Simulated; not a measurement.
# Zone-centre vibrations of KI

KI in the cubic space group Pm3̄m, with a = 4.121 Å. Zone-centre modes computed with LDA by linear response (a plane-wave cutoff of 420 eV and 6 × 6 × 6 k-points), at the computed lattice constants. Each line is drawn with a width of 4 cm⁻¹, chosen for the plot; the lines are those of transverse modes, and the longitudinal ones of polar modes lie higher.

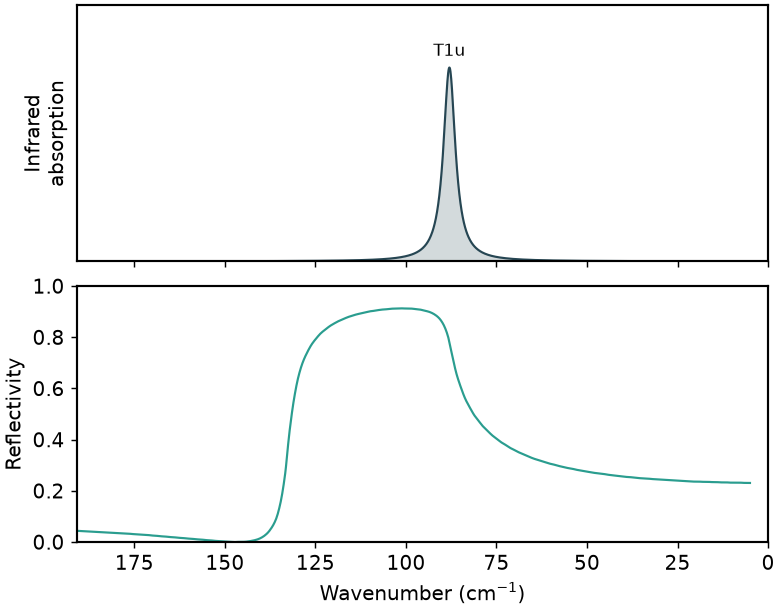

With two atoms in the primitive cell there are 3 optical modes. The two transverse ones lie at 88.0 cm⁻¹; the longitudinal one is lifted by its electric field. The vibrations raise the dielectric constant from 3.57 (electrons alone) to 8.13. By the Lyddane–Sachs–Teller relation the longitudinal partner of the single infrared mode then lies at 133 cm⁻¹. More than 80 % of the light is reflected from about 90 to 125 cm⁻¹: the reststrahlen band. The reflectivity treats each mode as an oscillator whose damping is assumed to be 2 % of its frequency.

KI normally takes another structure (Fm3̄m).

Measured cost: 19 s on 2 threads of Arm Neoverse V2, shared host (DFPT phonons, LDA, KI, 2 atoms, k-mesh 6×6×6, cutoff 420 eV).
